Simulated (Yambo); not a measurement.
# Excitons in the absorption of WS₂

Tungstenite (WS₂) in the trigonal space group R3m, with a = 3.158 Å and c = 18.490 Å. Yambo solved the Bethe–Salpeter equation on PBEsol bands, whose empty ones were raised by 0.53 eV, with 3 filled and 4 empty bands. The dashed curve leaves the interaction of electron and hole out. All lines were widened by a Gaussian of 0.48 eV.

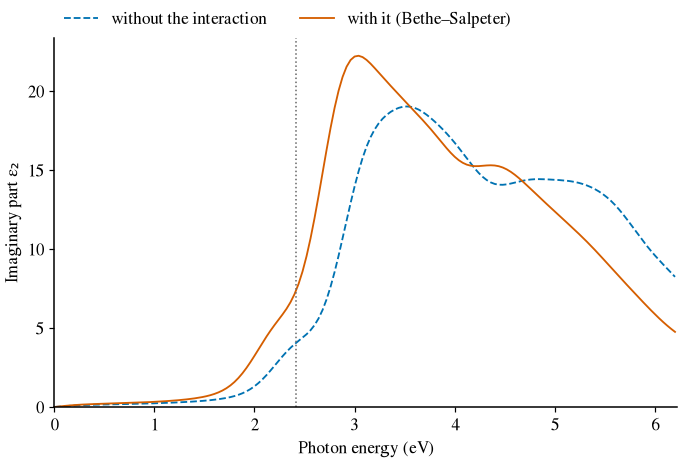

The dotted line marks the smallest vertical gap on the mesh, 2.41 eV. The run's lowest bright exciton lies at 2.23 eV, 0.18 eV below that gap: an electron and a hole bound to each other. The wide lines of the plot merge it with its neighbours. The interaction adds strength to the first part of the spectrum. The tallest peak lies at 3.0 eV with the interaction and at 3.5 eV without.

On a mesh of 12 × 12 × 12 k-points a binding energy isn't settled, but the trend is clear. All energies rest on the gap that was put in, which can be off by over 1 eV. Only the bands nearest the gap take part, so both curves lack strength, most of all at high energy. Spin–orbit coupling, sizeable for W, isn't included.

Unless a measurement is named, the values are calculated.

Cost of the run (Yambo, BSE, from stored screening, PBEsol, WS2, 3 atoms, k-mesh 12×12×12, cutoff 62 Ry, 4 empty bands): 17 min of wall time on 8 MPI ranks of Arm Neoverse V1, shared host. The earlier runs whose files it reads are not counted.
